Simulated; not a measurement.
# Charge state 0 of Pb_Ga in GaN (F-43m), part 2 of 2

Aim: the structure, spin and electronic states of Pb_Ga in GaN (F-43m) with charge 0. The model is a cell of 54 host atoms with 1 Ga taken out and 1 Pb put in.

Plane-wave PAW DFT, r2SCAN; relaxation and single points of a defect supercell.

So far: Starting point; Geometry, r2SCAN.

**2. Geometry, r2SCAN (continued)**

Level of this step: plane-wave PAW DFT, r2SCAN; relaxation of all atoms of a defect supercell; PAW set soft_1.

The steps of the relaxation:

| step | energy less that of the first step (eV) | largest force component (eV/Å) |
| --- | --- | --- |
| 1 | 0.0000 | 5.2564 |
| 2 | -3.2011 | 1.5927 |
| 3 | -3.9344 | 0.1011 |
| 4 | -3.9404 | 0.0203 |
| 5 | -3.9407 | 0.0040 |

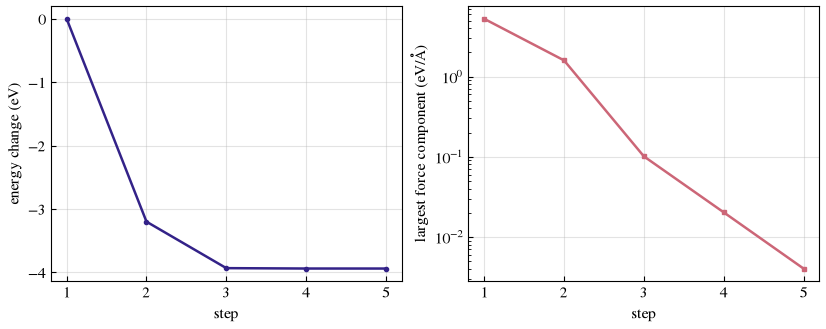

Energy and largest force along the relaxation.

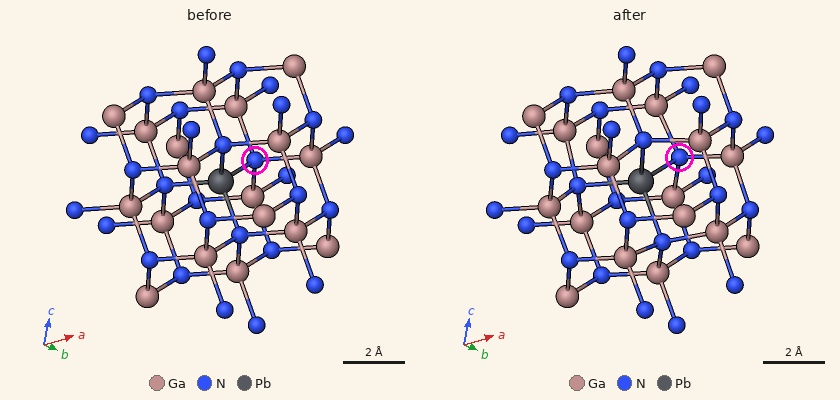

Before and after: the atoms that start within 5 Å of the centre. N36, which moves most, is ringed if it is among them.

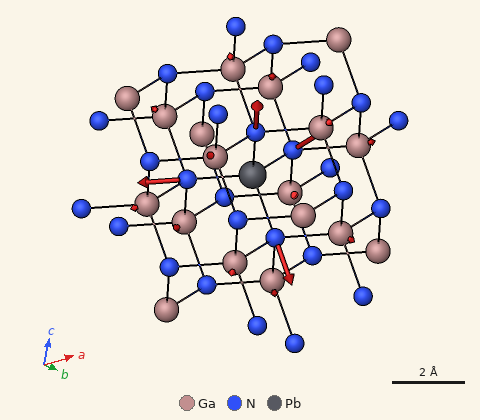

Displacements in the relaxation from the typed sites near the centre, exaggerated, the mean shift taken out; the longest in the cell stands for 0.26 Å.

The atoms that moved most (Å, from the sites as typed, ahead of the random displacement, the mean shift of all atoms taken out):

| atom | dx | dy | dz | length |
| --- | --- | --- | --- | --- |
| N36 | 0.151 | 0.151 | 0.151 | 0.261 |
| N18 | 0.146 | -0.148 | -0.148 | 0.255 |
| N30 | -0.148 | 0.146 | -0.147 | 0.255 |
| N34 | -0.147 | -0.147 | 0.146 | 0.254 |
| Ga53 | -0.001 | 0.033 | 0.033 | 0.047 |
| Ga23 | 0.033 | -0.001 | 0.033 | 0.047 |
| Ga31 | 0.033 | 0.033 | -0.001 | 0.046 |
| Ga17 | -0.002 | -0.032 | -0.032 | 0.045 |

The largest force component ends at 0.0040 eV/Å, within the tolerance of 0.02 eV/Å. The energy fell by 3.94 eV, counted from the randomly displaced start.

Neighbours of Pb35 at the end:

| atom | distance (Å) |
| --- | --- |
| N34 | 2.204 |
| N30 | 2.204 |
| N18 | 2.204 |
| N36 | 2.205 |
| Ga31 | 3.224 |
| Ga23 | 3.224 |
| Ga53 | 3.224 |
| Ga13 | 3.225 |
| Ga25 | 3.225 |
| Ga5 | 3.226 |
| Ga21 | 3.226 |
| Ga47 | 3.226 |
| Ga51 | 3.226 |
| Ga17 | 3.229 |
| Ga29 | 3.229 |
| Ga33 | 3.229 |

**3. Single point**

This run also reports how far each state near the gap is spread, and the spin density at the nuclei.

The input, q0_M1.point/input.yaml:

```yaml
crystal:
  checkpoint: "../q0_M1.relax.run"
  host: checkpoint
basis:
  ecutwfc: 500
  xc_grid: 2
hamiltonian:
  xc: r2scan
  pseudopotentials: { kind: paw, paw: { folder: soft_1 } }
kpoints:
  mp_grid: { grid: [2, 2, 2], shift: [0.5, 0.5, 0.5] }
magnetization:
  spin_polarized: true
  initial_magnetization: 1
  spin_locking: { lock_magnetization: hard }
scf:
  occupations: { method: fixed }
  max_iter: 100
output:
  forces: true
  eigenvalues: true
  charged_corrections:
    epsilon: 6.0
    static_epsilon: 10.56
    defect_position: [0.333333, 0.666667, 0.666667]
  eigenstates: { localisation: true }
  populations: true
  efg: {}
checkpoint:
  read: "../q0_M1.relax.run"
  write: "../q0_M1.point.run"
  compress: false
  write_wavefunctions: false
  write_every: 100000
```

Run with:

```bash
dft run input.yaml --threads 4 --pin off --max-ram 15073MiB --backend cpu --events-out ev --progress --plain --runs-dir out
```

Numbers of over 12 decimals in the logs are rounded to 6 here.

What it wrote:

```text
[...]
crystal.checkpoint: the structure is that of <dir>, a `relax` run, at its step 5: its result, under r2scan at a charge of 0 e; 54 atoms read, 0 with a starting moment; crystal.structure_sha256 for this input is
Pb: output.efg is read without spin–orbit coupling, which moves field gradients at and beside such atoms by some per cent and up to a factor of two; PAW files take it under magnetization.noncollinear and magnetization.spin_orbit
[...]
Crystal: 54 atoms, lattice volume = 614.353 Å³
Basis set: ecut = 500 eV, 15593 PW (Γ), exchange–correlation on 144×144×144 points (8 copies of the dense FFT grid, shifted against one another)
Bands: 298, of which v1, the nominal top of the filled ones, is band 244 counted from 1 (243 counted from 0)
Symmetry: 1 space group operations
[...]
k-points: 4 of 8 (time reversal used)
[...]
Stability of the state it starts from, as read at its close in the collinear treatment: not read, because the mixer in use, unlike msr1, does not test its closes by its own steps (another_mixer); its run was given moments
Starting moments: Σ|m| = 1 μB on 54 of 54 sites; this step starts from the density that it was given
[...]
SCF iter   1: F=—  HF=-120889.833943 eV  |F-HF|=—  |Δ(HF+E_count)|=         —  Δρ=9.68e-7 (↑9.67e-7 ↓9.68e-7)  dr2=1.81e-8  dr2_τ=1.26e-10  dr2_m=1.88e-11  M=1.000 μB ∫|m|=1.203 μB  β_m=1.20  ethr=1.17e-11  ⟨swp⟩=3.0  Hψ=5878  notcnv=0
[...]
SCF iter   2: F=-120889.833943 eV  HF=-120889.833943 eV  |F-HF|=1.76e-8  |Δ(HF+E_count)|=   1.51e-8  Δρ=7.26e-7 (↑7.26e-7 ↓7.26e-7)  dr2=1.06e-8  dr2_τ=7.18e-11  dr2_m=8.57e-13  M=1.000 μB ∫|m|=1.203 μB  ethr=3.71e-12  ⟨swp⟩=2.0  Hψ=4364  notcnv=0
SCF 1 converged in 2 iterations: F = -120889.833943 eV  dr2 = 1.06e-8
[...]
this state was not tested for a lower state beside it, because the mixer in use, unlike msr1, does not test its closes by its own steps (another_mixer; see scf.mixing.algorithm and scf.lower_state_search)
SCF converged after 2 iterations
Magnetization: 1.0000 μB (244.0000 up, 243.0000 down)
Absolute magnetization: 1.1560 μB (∫|ρ↑−ρ↓|, with the PAW one-centre terms)
[...]
Per-site moments (μB) at R_I (Å): [(2.6728807089771974e-5, 0.803605), (0.000866973, 0.803575), (3.0023547291621345e-5, 0.803573), [... 51 left out ...]
Free energy (F): -120889.833943 eV
[...]
Internal energy: -120889.833943 eV  (E = F + TS)
E sigma→0 (E₀):  -120889.833943 eV
Fermi energy:    12.126219 (↑ 12.126219, ↓ 9.750697) eV
[...]
--- Forces (eV/Å), atoms counted from 1 ---
  atom   1  Ga     0.00163656     0.00020430     0.00038080
  atom   2  N      0.00033245     0.00014625     0.00008815
  [... 15 atoms left out ...]
  atom  18  N      0.00400351     0.00287965     0.00113358
  [... 2 atoms left out ...]
  atom  21  Ga     0.00007287     0.00032094    -0.00040554
  [... 1 atom left out ...]
  atom  23  Ga     0.00021237    -0.00128062     0.00057482
  [... 6 atoms left out ...]
  atom  30  N      0.00263303     0.00397872    -0.00026190
  [... 3 atoms left out ...]
  atom  34  N      0.00140238    -0.00010366     0.00400299
  atom  35  Pb     0.00075026     0.00050112     0.00068869
  atom  36  N     -0.00063347    -0.00184253    -0.00271681
  [... 10 atoms left out ...]
  atom  47  Ga     0.00018874    -0.00056115     0.00007060
  [... 3 atoms left out ...]
  atom  51  Ga     0.00016079    -0.00056664    -0.00034621
  [... 1 atom left out ...]
  atom  53  Ga    -0.00079906     0.00039113     0.00051327
  [... 1 atom left out ...]
  max |Σ_I F_I| component: 4.85e-3 eV/Å
--- PAW observables at the nuclei: V_zz in 10²¹ V/m², potentials from the cell's mean, atoms counted from 1 ---
  [... 34 lines on atoms farther from the defect left out ...]
  atom  18  N  V_zz =    -0.461444   η = 0.1022   by run symmetry: allowed
            electrostatic potential = -518.758955 V   contact ρ = 1413.555691 e/Å³   contact ρ_s (e/Å³): all electrons +1.244633, valence +1.419331
  [... 4 lines on atoms farther from the defect left out ...]
  atom  21  Ga V_zz =    -1.963875   η = 0.5870   by run symmetry: allowed
[...]
atom  23  Ga V_zz =    -1.998123   η = 0.5485   by run symmetry: allowed
[...]
atom  30  N  V_zz =    -0.459623   η = 0.1025   by run symmetry: allowed
[...]
atom  34  N  V_zz =    -0.459045   η = 0.1026   by run symmetry: allowed
[...]
atom  35  Pb V_zz =    +0.084636   η = 0.1341   by run symmetry: allowed
[...]
atom  36  N  V_zz =    -0.390366   η = 0.0004   by run symmetry: allowed
[...]
atom  47  Ga V_zz =    -1.967023   η = 0.5878   by run symmetry: allowed
[...]
atom  51  Ga V_zz =    -1.964428   η = 0.5858   by run symmetry: allowed
[...]
atom  53  Ga V_zz =    -1.998992   η = 0.5477   by run symmetry: allowed
[...]
--- Band table (eV; the first three rows and the last of 8) ---
[...]
[... further k-points left out ...]
--- Löwdin populations: 54 sites ---
  site symbol       q [e]    m [muB]
     0     Ga     12.1637     0.0004
     1      N      5.8057     0.0010
  [... 15 atoms left out ...]
    17      N      5.8174     0.1829
  [... 2 atoms left out ...]
    20     Ga     12.1756     0.0006
  [... 1 atom left out ...]
    22     Ga     12.1756     0.0000
  [... 6 atoms left out ...]
    29      N      5.8174     0.1825
  [... 3 atoms left out ...]
    33      N      5.8174     0.1823
    34     Pb     12.8864     0.1441
    35      N      5.8167     0.1891
  [... 10 atoms left out ...]
    46     Ga     12.1756     0.0006
  [... 3 atoms left out ...]
    50     Ga     12.1756     0.0006
  [... 1 atom left out ...]
    52     Ga     12.1756     0.0000
  [... 1 atom left out ...]
  spilling = 0.001805 (of n_electrons = 487.000000)
```

It took 2 min on 4 threads of Arm Neoverse V1, shared host; peak memory 4.8 GiB.

States next to the filling edge at the first k-point, on the run's own zero (eigenstates.tsv). The participation number counts the atoms that a state is spread over, of 54; bands count from 0.

| spin | band | energy (eV) | occupation | participation | largest share on | share |
| --- | --- | --- | --- | --- | --- | --- |
| down | 237 | 9.075 | 1.00 | 29.2 | N12 | 0.06 |
| down | 238 | 9.075 | 1.00 | 29.1 | N18 | 0.07 |
| down | 239 | 9.297 | 1.00 | 29.1 | N34 | 0.08 |
| down | 240 | 9.297 | 1.00 | 29.0 | N18 | 0.09 |
| down | 241 | 9.751 | 1.00 | 28.1 | N34 | 0.08 |
| down | 242 | 9.751 | 1.00 | 28.1 | N18 | 0.09 |
| down | 243 | 12.259 | 0.00 | 22.4 | Pb35 | 0.11 |
| down | 244 | 13.210 | 0.00 | 22.0 | Pb35 | 0.13 |
| down | 245 | 14.197 | 0.00 | 46.6 | Pb35 | 0.05 |
| down | 246 | 14.329 | 0.00 | 46.6 | Pb35 | 0.05 |
| down | 247 | 14.329 | 0.00 | 46.7 | Pb35 | 0.05 |
| up | 238 | 8.991 | 1.00 | 29.7 | N18 | 0.08 |
| up | 239 | 9.217 | 1.00 | 34.7 | N20 | 0.06 |
| up | 240 | 9.217 | 1.00 | 34.7 | N18 | 0.05 |
| up | 241 | 9.671 | 1.00 | 34.9 | N20 | 0.05 |
| up | 242 | 9.671 | 1.00 | 34.9 | N42 | 0.05 |
| up | 243 | 11.739 | 1.00 | 10.4 | Pb35 | 0.18 |
| up | 244 | 12.960 | 0.00 | 43.8 | Pb35 | 0.06 |
| up | 245 | 14.113 | 0.00 | 40.5 | Pb35 | 0.07 |
| up | 246 | 14.261 | 0.00 | 39.5 | Pb35 | 0.08 |
| up | 247 | 14.262 | 0.00 | 39.6 | Pb35 | 0.08 |
| up | 248 | 14.488 | 0.00 | 49.9 | Ga9 | 0.03 |

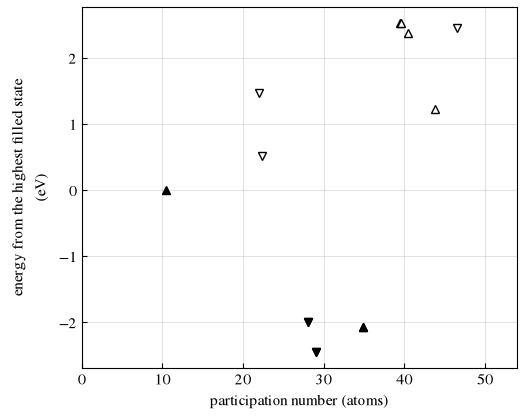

States next to the filling edge at the first k-point: energy against spread. Filled marks are occupied, open marks empty; triangles up and down are the spins.

Under r2SCAN at the first k-point of a 2×2×2 shifted mesh, the highest filled state is spin up, spread over 10 of 54 atoms, and the lowest empty one, 0.52 eV above it, is spin down, spread over 22 of 54 atoms.

Löwdin populations of the atoms near the centre, and their excess over far atoms of the same element, which can also hold differences between inequivalent host sites (the log counts sites from 0):

| atom | distance from the centre (Å) | electrons | excess |
| --- | --- | --- | --- |
| Pb35 | 0.01 | 12.886 | - |
| N34 | 2.20 | 5.817 | 0.009 |
| N30 | 2.20 | 5.817 | 0.009 |
| N36 | 2.21 | 5.817 | 0.008 |
| N18 | 2.21 | 5.817 | 0.009 |
| Ga51 | 3.22 | 12.176 | 0.014 |
| Ga53 | 3.22 | 12.176 | 0.014 |
| Ga47 | 3.22 | 12.176 | 0.014 |

The largest moments in the atoms' spheres: N36 0.16, N18 0.15, N30 0.15, N34 0.15, Pb35 0.08, N54 0.01 μB.

Contact couplings A = (2/3) μ0 ge μB gN μN ρs / (2S h), for each element's most abundant magnetic isotope:

| atom | isotope | distance from the centre (Å) | contact spin density (e/Å³) | A (MHz) |
| --- | --- | --- | --- | --- |
| Pb35 | 207Pb | 0.01 | 160 | 22465.2 |
| N36 | 14N | 2.21 | 1.26 | 60.2 |
| N18 | 14N | 2.21 | 1.24 | 59.6 |
| N30 | 14N | 2.20 | 1.24 | 59.5 |
| N34 | 14N | 2.20 | 1.24 | 59.5 |
| Ga9 | 69Ga | 5.50 | 0.0692 | 11.0 |
| Ga27 | 69Ga | 5.51 | 0.0662 | 10.5 |
| Ga15 | 69Ga | 5.50 | 0.0661 | 10.5 |
| Ga11 | 69Ga | 5.50 | 0.0661 | 10.5 |
| N42 | 14N | 4.90 | 0.127 | 6.1 |

From the caveats of place-levels on the r2SCAN run of this state at a 2×2×2 shifted mesh, each cut to its opening words:

- charge 0 (1 μB): its alignment with the host at atomic sites is doubtful: the mean over the far sites moves by +0.1601 eV from their farther parts to their nearer, more than [...]
- charge 0 (1 μB): flagged: stability check not made

**4. Results**

| Item | Value |
| --- | --- |
| charge | 0 |
| total moment | 1.00 μB, locked in the input |
| energy gained in the first finished relaxation of this state as set up | 3.94 eV, from the randomly displaced start |
| largest displacement from the ideal sites | 0.26 Å |
| neighbours of Pb35 | N 2.20, N 2.20, N 2.20, N 2.21, Ga 3.22, Ga 3.22, Ga 3.22, Ga 3.23, Ga 3.23, Ga 3.23, Ga 3.23, Ga 3.23, Ga 3.23, Ga 3.23 Å |
| move of Pb35 off its site | 0.00 Å |
| highest filled state at the first k-point | spin up, spread over 10 of 54 atoms |
| lowest empty state at the first k-point | 0.52 eV above it, spin down, spread over 22 of 54 atoms |
| largest moment in an atom's sphere | 0.16 μB on N36; 3 others come within a tenth of that |
| largest contact hyperfine coupling | 22465 MHz (207Pb, Pb35) |

At charge 0 the cell relaxes by 3.94 eV from its start (a figure that depends in part on that start) in its first finished relaxation; after the last one (r2SCAN) atoms stand up to 0.26 Å from the ideal sites; at the first k-point the highest filled state is spread over 10 of 54 atoms and the lowest empty one lies 0.52 eV above it. place-levels (r2SCAN) holds charge 0 at 1 μB, and puts (+1/0) at 2.24 eV (no change of the lowest state) and (0/−1) at 2.17 eV (with band filling) (no change of the lowest state) above the valence top, with a gap of 2.17 eV. The energy fell by 3.941 eV from the randomly displaced start; against the sites as typed, N36 ends farthest off, by 0.26 Å, once the mean shift is taken out. Limits: r2SCAN makes the gap too small and tends to spread out bound carriers; spin–orbit coupling, which can matter with heavy atoms, is left out.

[Logs are printed without paths, hosts, clocks, repeated set-up lines and the standing remarks that a program may print on its own settings, such as how far it seeks lower states.]

[Hosts, paths, dates, database ids (printed as entryN), source tags and the programs' standing remarks are cut or masked in the printed files.]

[A defect's name tells the site on which it was built; relaxed atoms can leave that site.]

[For some hosts the program warned that the k-mesh of the response run may be too coarse for force constants and the static dielectric constant; such warnings are not shown here.]
